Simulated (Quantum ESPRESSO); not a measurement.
# BaLiF₃: infrared lines

BaLiF₃, cubic, space group Pm3̄m (No. 221); a = 3.901 Å. The modes were computed with LDA in Quantum ESPRESSO, at the computed lattice constants. Each line is drawn with a width of 10 cm⁻¹, chosen for the plot; the lines are those of transverse modes, and the longitudinal ones of polar modes lie higher.

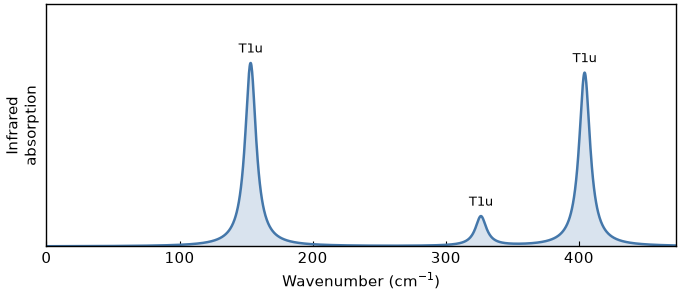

## Exercises

1. At which wavenumber is the strongest infrared line?
2. How many lines does the infrared spectrum show, counting those above 3 % of the strongest?

## Answers

1. 153.4 cm⁻¹.
2. Three, although there are 12 optical modes at the zone centre.

Whether BaLiF₃ takes this structure at room conditions isn't tested here.

Wall times in the study that this comes from, which may hold more runs than are used here (LDA, BaLiF3, 5 atoms, k-mesh 8×8×8, cutoff 55 Ry), on shared hosts:

| program | run | hardware | wall time |
| --- | --- | --- | --- |
| Quantum ESPRESSO's pw.x | SCF | 4 MPI ranks of Arm Neoverse V2 | 14 s |
| Quantum ESPRESSO's ph.x | phonons by linear response | 4 MPI ranks of Arm Neoverse V2 | 6.5 min |
| Quantum ESPRESSO's dynmat.x | zone-centre modes, IR and Raman | 1 thread of Arm Neoverse V2 | 0.45 s |

Each time is that of one step. Some steps read the files of earlier runs, which need not all be listed here.

[This study's Quantum ESPRESSO runs used version 7.5.]
